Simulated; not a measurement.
Single-point calculation of YCl

YCl (4 atoms in the cell), computed with DFT PBEsol, scalar-relativistic, plane waves, PAW, no spin polarisation.

The structure derives from an entry of the Crystallography Open Database. It belongs to a series of runs on one base structure; here: ratio of the length along z to the lengths across it x 0.8, volume and fractional coordinates fixed. Figures and captions count atoms from 1; the log counts them from 0 in places.

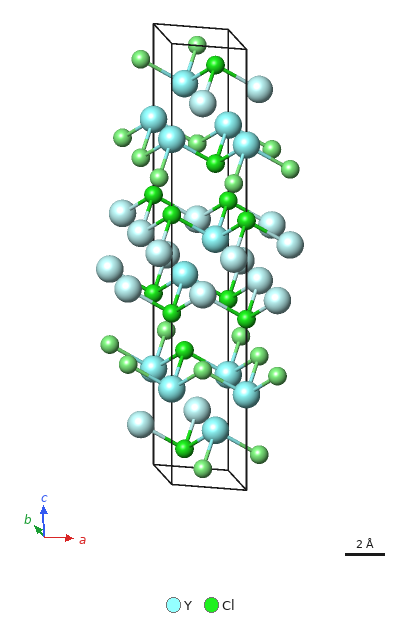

The structure (ball-and-stick view of the cell 3 times as large as that of the calculation, set on its symmetry axes, seen slightly off an axis; neighbours outside the cell are drawn fainter). An atom can appear more than once, as a periodic image.

### Key numbers

| quantity | value |
| --- | --- |
| outcome | converged |
| space group (tolerance 0.01 Å) | R-3m (166) |
| electrons treated | 36 |
| free energy | −9716.9922 eV |
| Fermi energy | 7.634 eV |
| gap on the k-point mesh | none (metallic) |
| pressure | 0.63 GPa |
| largest force (length of the vector) | 1.854 eV/Å |
| hardware | 1 thread of Arm Neoverse V1, 24 GiB of memory available, shared host |
| wall time | 2 min |
| peak memory | 1.1 GiB |

### The input
```yaml
crystal:
  lattice:
    - [2.0210219929, 1.1668375917, 7.9067753124]
    - [-2.0210219929, 1.1668375917, 7.9067753124]
    - [0.0, -2.3336751833, 7.9067753124]
  atoms:
    - { symbol: "Y", position: [0.21683, 0.21683, 0.21683] }
    - { symbol: "Y", position: [0.78317, 0.78317, 0.78317] }
    - { symbol: Cl, position: [0.3883, 0.3883, 0.3883] }
    - { symbol: Cl, position: [0.6117, 0.6117, 0.6117] }
basis:
  ecutwfc: 420
kpoints:
  mp_grid: { grid: [18, 18, 18] }
hamiltonian:
  xc: pbesol
scf:
  occupations: { method: gaussian, width: 0.15 }
output:
  forces: true
  stress: true
  eigenvalues: true
  write_density: true
  write_potential: true
  elf: true
  volumetric_format: npy
```

Launch command:
```bash
dft run input.yaml --threads 1 --pin off --max-ram 2560MiB --backend cpu --events-out ev --progress --plain --runs-dir out
```

### Output
```
basis.fft_grid_basis auto: the FFT boxes are laid along the combinations [[1, -1, 0], [0, 1, 0], [0, -1, 1]] of the cell's own vectors, 4.042, 8.244 and 4.042 Å long. The dense box has 30×60×30 points. Along the cell's own vectors, as sized, it would have 60×60×60, 4.00 times as many. Of the 12 symmetry operations that the crystal satisfies within crystal.symmetry.tolerance (time reversal apart; of a slab, those that keep its plane) the dense box along the cell's own vectors carries 12, and the one as laid loses 8 of those. basis.fft_grid_basis: typed keeps the cell's own vectors: state it where this run's energies or levels are differenced outside the engine with another run's, or held beside a run that keeps those vectors. Those combinations have planes normal to reciprocal vector 3, as the cell's own vectors have. Each planar average written beside output.write_density, output.write_potential has a row for each plane of the box: 30. The volumetric files lie along those combinations, not along the cell's own vectors: a cube or XSF file states them, and fields.json those of NumPy files.
Engine: dft, aarch64-unknown-linux-gnu
Pseudopotentials: kind: paw
Pseudopotential: Y, paw, valence charge 11, recommended cutoff 420 eV (normal), Y.paw
Pseudopotential: Cl, paw, valence charge 7, recommended cutoff 420 eV (normal), Cl.paw
Functional definition: PBEsol
  exchange = pbesol_x
  correlation = pbesol_c
Crystal: 4 atoms, lattice volume = 111.875 Å³
Basis set: ecut = 420 eV, 2211 PW (Γ), FFT grids on a1−a2, a2, −a2+a3, exchange–correlation on 60×120×60 points (8 copies of the dense FFT grid, shifted against one another)
Bands: 22, of which v1, the nominal top of the filled ones, is band 18 counted from 1 (17 counted from 0)
Symmetry: 12 space group operations
Space group: R-3m (ITA 166), of the structure as read, at distance tolerance 4.8e-5 Å
k-points: 580 of 5832
Non-local potential: Y, projectors of the file, l = 0: 3, l = 1: 2, l = 2: 2, l = 3: 1
Non-local potential: Cl, projectors of the file, l = 0: 2, l = 1: 2, l = 2: 2
PAW form: soft (Blöchl's): semilocal exchange-correlation on the pseudo side does not see the compensation charge
PAW frozen core: Y, regenerated for the run's functional, and the local potential with it (the file was generated under x = pbe(κ = 0.804, μ = 0.2195149727645171), c = pbe(β = 0.06672455060314922))
PAW frozen core: Cl, regenerated for the run's functional, and the local potential with it (the file was generated under x = pbe(κ = 0.804, μ = 0.2195149727645171), c = pbe(β = 0.06672455060314922))
PAW one-centre angular grid: Y, 590 points (default); XC on 64 Gauss nodes
PAW one-centre angular grid: Cl, 110 points (default); XC on 64 Gauss nodes
Initial density: superposition of atomic densities (neutral atoms: chi_scale 0, normalization atom), corrected by the library's trained network
Initial wavefunctions: pseudopotential atomic-orbital guess
Functional: x = pbesol(κ = 0.804, μ = 0.12345679012345678), c = pbesol(β = 0.046)
SCF iter   1: F=—  HF=-9716.994010 eV  |F-HF|=—  |Δ(HF+E_count)|=         —  Δρ=4.37e-3  dr2=2.24e-2  ethr=1.77e-3  ⟨swp⟩=5.2  Hψ=53330  notcnv=0
preconditioner: auto → LDOS  [metal: Δε(μ)=0.000 eV  Ē_g=5.661 eV  σ=0.150 eV  W_gap=0.00  n_scr=28 (ndim 8)  ℏωp=14.0 eV  f_vac=0.032  D(μ)=7.74/eV (n_scr^D=86)  β→1.0]
SCF iter   2: F=—  HF=-9716.993093 eV  |F-HF|=—  |Δ(HF+E_count)|=   9.17e-4  Δρ=2.01e-3  dr2=5.39e-3  ethr=6.21e-5  ⟨swp⟩=2.9  Hψ=30100  notcnv=0
SCF iter   3: F=—  HF=-9716.992380 eV  |F-HF|=—  |Δ(HF+E_count)|=   7.13e-4  Δρ=7.93e-4  dr2=9.35e-4  ethr=1.50e-5  ⟨swp⟩=2.0  Hψ=22088  notcnv=0
SCF iter   4: F=—  HF=-9716.992227 eV  |F-HF|=—  |Δ(HF+E_count)|=   1.52e-4  Δρ=2.93e-4  dr2=1.34e-4  ethr=2.60e-6  ⟨swp⟩=2.4  Hψ=20307  notcnv=0
SCF iter   5: F=—  HF=-9716.992227 eV  |F-HF|=—  |Δ(HF+E_count)|=   3.04e-7  Δρ=9.33e-5  dr2=1.82e-5  ethr=3.72e-7  ⟨swp⟩=2.7  Hψ=22827  notcnv=0
SCF iter   6: F=—  HF=-9716.992227 eV  |F-HF|=—  |Δ(HF+E_count)|=   3.37e-7  Δρ=3.65e-5  dr2=3.35e-6  ethr=5.06e-8  ⟨swp⟩=2.3  Hψ=21185  notcnv=0
SCF iter   7: F=—  HF=-9716.992227 eV  |F-HF|=—  |Δ(HF+E_count)|=   4.11e-7  Δρ=1.31e-5  dr2=6.86e-7  ethr=9.29e-9  ⟨swp⟩=2.5  Hψ=22154  notcnv=0
SCF iter   8: F=-9716.992227 eV  HF=-9716.992227 eV  |F-HF|=1.11e-10  |Δ(HF+E_count)|=   1.02e-7  Δρ=5.93e-6  dr2=4.30e-8  ethr=2.78e-10  ⟨swp⟩=6.6  Hψ=90065  notcnv=0
the search or the solves at the SCF's close seem to have found levels that the self-consistency loop had missed (the run counts 2). By its estimate they hold under 1e-12 electrons; where the run keeps them, the occupations were computed again with them
SCF 1 converged in 8 iterations: F = -9716.992227 eV  dr2 = 4.30e-8
  greatest PAW one-centre occupation: 0.993 electrons in one spin orbital (limit 2), on the Y atom at site 1 (counted from 0), in its partial waves of l = 0
```

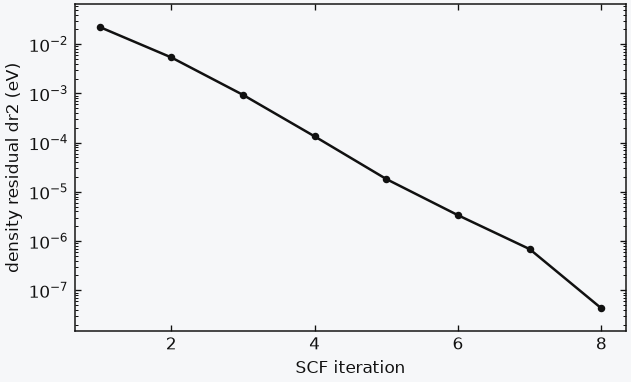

Convergence of the self-consistent field: density residual dr2 against the SCF iteration. The residual falls at every step.

```
SCF converged after 8 iterations
Free energy (F): -9716.992227 eV
Harris-Foulkes:  -9716.992227 eV  (|F-HF|=1.11e-10)
Internal energy: -9716.904975 eV  (E = F + TS)
E sigma→0 (E₀):  -9716.948601 eV
Entropy (-TS):   -0.087252 eV (-21.813 meV/atom)
Fermi energy:    7.633539 eV
--- Per-component energies (eV) ---
  E_band       = -299.576639
  E_kinetic    = 932.671847
  E_local      = -1861.706102  (includes V_loc(G=0)·N_el)
  E_nonlocal   = 160.750471
  E_hartree    = 605.850326
  E_xc         = -555.450816
  E_vxc        = -639.191599  (∫ρ·V_xc dr)
  E_paw        = -6830.467610  (= ΣΔE_a)
  E_vpaw       = -103.799572  (= ΣTr[D̂ρ^β])
  E_aug_tail   = 0.000194  (compensation charges beyond the density's cutoff)
  E_ewald      = -2169.007695
  E_core_change = 0.454410  (= ΣΔE_core)
  E_smearing   = -0.087252  (= −TS)
  E_closure    = -0.000000  (closes the sum)
  Σ components = -9716.992227   (vs F -9716.992227, Δ=0.00e0)
--- Forces (eV/Å), atoms counted from 1 ---
  atom   1  Y     -0.00000000     0.00000000     1.85438566
  atom   2  Y      0.00000000    -0.00000000    -1.85438566
  atom   3  Cl     0.00000000    -0.00000000    -0.12341767
  atom   4  Cl    -0.00000000     0.00000000     0.12341767
  max |Σ_I F_I| component: 2.08e-16 eV/Å
--- Stress (GPa, compression-positive) ---
       -3.256912       0.000000       0.000000
        0.000000      -3.256912       0.000000
        0.000000       0.000000       8.409238
  P = ⅓ Tr σ = 0.6318 GPa (6.318 kbar)
--- Band table (eV; the first three rows and the last of 580) ---
  k-point 0: bands = ["-35.1693", "-35.0938", "-15.4029", "-15.1720", "-15.1720", "-15.0409", "-15.0409", "-15.0321", "-9.1716", "-8.8101", "1.5977", "2.6418", "2.6418", "2.9267", "2.9267", "2.9519", "5.9665", "8.0739", "8.9430", "8.9430", "9.5495", "9.5495"]
  k-point 1: bands = ["-35.1685", "-35.0940", "-15.3999", "-15.1859", "-15.1742", "-15.0472", "-15.0410", "-15.0240", "-9.1636", "-8.8087", "1.6195", "2.6013", "2.6355", "2.8763", "2.9288", "2.9726", "6.0339", "8.0176", "8.8399", "8.9210", "9.6059", "9.6312"]
  k-point 2: bands = ["-35.1661", "-35.0946", "-15.3914", "-15.2194", "-15.1806", "-15.0648", "-15.0413", "-15.0075", "-9.1404", "-8.8048", "1.6805", "2.4958", "2.6186", "2.7514", "2.9334", "3.0170", "6.2089", "7.8845", "8.6082", "8.8864", "9.7430", "9.8040"]
  k-point 579: bands = ["-35.1693", "-35.0938", "-15.3982", "-15.1719", "-15.1719", "-15.0410", "-15.0410", "-15.0378", "-9.1380", "-8.8440", "1.7942", "2.5530", "2.6978", "2.6978", "2.8682", "2.8682", "6.6091", "7.9489", "8.8326", "8.8326", "9.5141", "9.5141"]
```

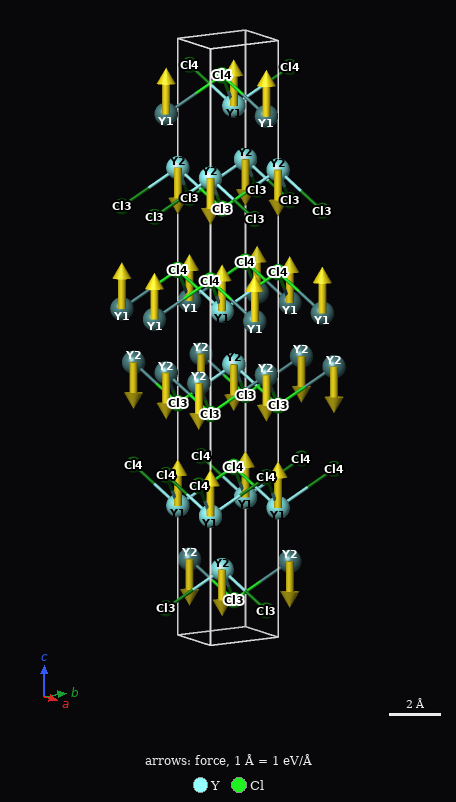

Forces on the atoms as yellow arrows (ball-and-stick view of the cell 3 times as large as that of the calculation, set on its symmetry axes, seen slightly off an axis; neighbours outside the cell are drawn fainter; atoms are numbered from 1 in the order of the input); the smallest are left out. The largest act on Y1, Y2 (1.85 eV/Å). The geometry is not a stationary point of this energy.

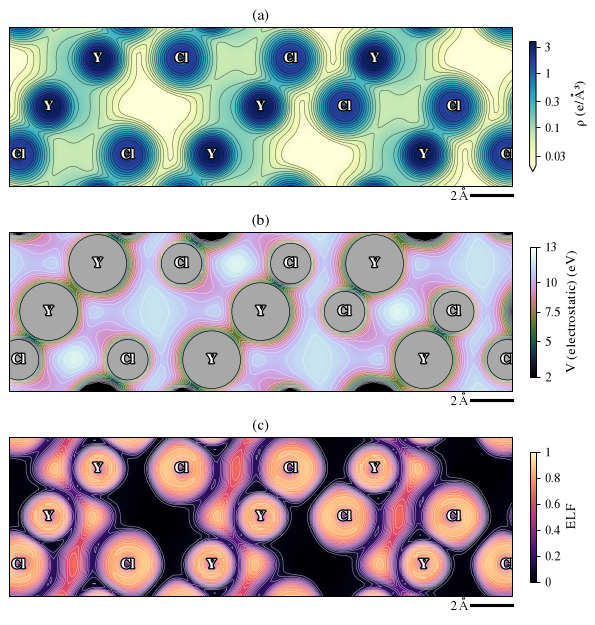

(a) valence electron density; (b) electrostatic potential (local pseudopotential plus Hartree) felt by an electron; (c) electron localisation function on the (110) plane of the conventional cell. Grey discs, where drawn, cover atomic cores. Y–Cl (2.75 Å): the density is about 0.26 e/Å³ at the midpoint; the ELF is about 0.20 at the midpoint; no shared pair; the contact is polar. Away from the nuclei the density in this plane falls to 0.005 e/Å³ at its lowest.The strong features right at Y lie inside the PAW spheres (semicore, d or f shells) and say nothing about bonding. Outside the cores the potential energy rises away from the atoms and is highest about 2.6 Å from the nearest atoms; outside the discs it spans about 10 eV, and its zero is arbitrary. In a PAW calculation such maps are meaningful between the atoms, not at the nuclei.

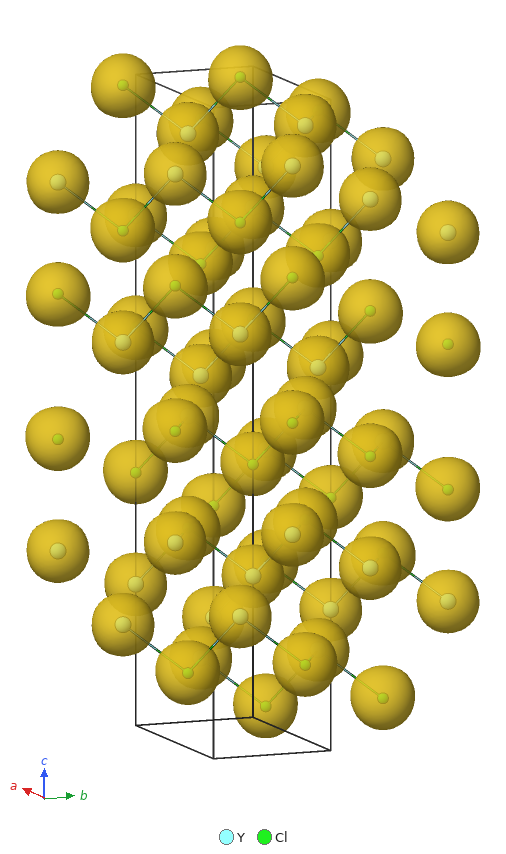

Isosurface of the valence pseudo-density at 0.4 e/Å³ (yellow), seen at an oblique angle. Sticks mark near contacts. The outline is the cell set on symmetry axes. At this value the density breaks into separate islands; it holds about 70 % of the electrons treated as valence (semicore included). It is pinched off along the Y–Cl (2.75 Å) contacts. On the grid the lowest density along these lines, outside the cores, is 0.25 e/Å³ (Y–Cl, 2.75 Å).
